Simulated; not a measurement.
# H interstitial in NaZnF₃: how the atoms around it move

An H interstitial in NaZnF₃, a crystal with space group Pnma: neutral, in a supercell of 81 atoms whose total spin moment was set to 1 μB. The atoms were relaxed with PBEsol.

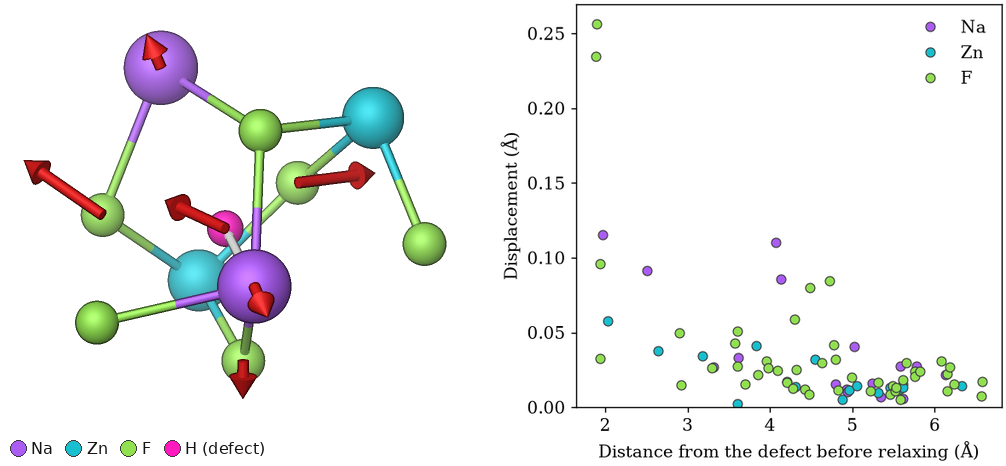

Left: the surroundings of the defect before relaxing, with arrows 6 times as long as the displacements. Right: how far each other atom moves.

The nearest neighbours of the H atom are four F, one Na and one Zn. Some of them move toward it and others away: F from 1.88–1.94 Å to 1.92–2.10 Å; Na from 1.96 Å to 2.27 Å; Zn from 2.03 Å to 1.86 Å. H itself leaves the site's centre by 0.22 Å. The largest displacement of another atom is 0.26 Å; beyond 5.4 Å, half the shortest distance between a defect and its periodic image, no atom moves by more than 0.04 Å.

Measured cost: 2.5 min on 4 threads of Arm Neoverse V2, shared host (relaxation of atoms, PBEsol, spin-polarised, Na16Zn16HF48, 81 atoms, k-mesh 1×1×1, cutoff 420 eV).
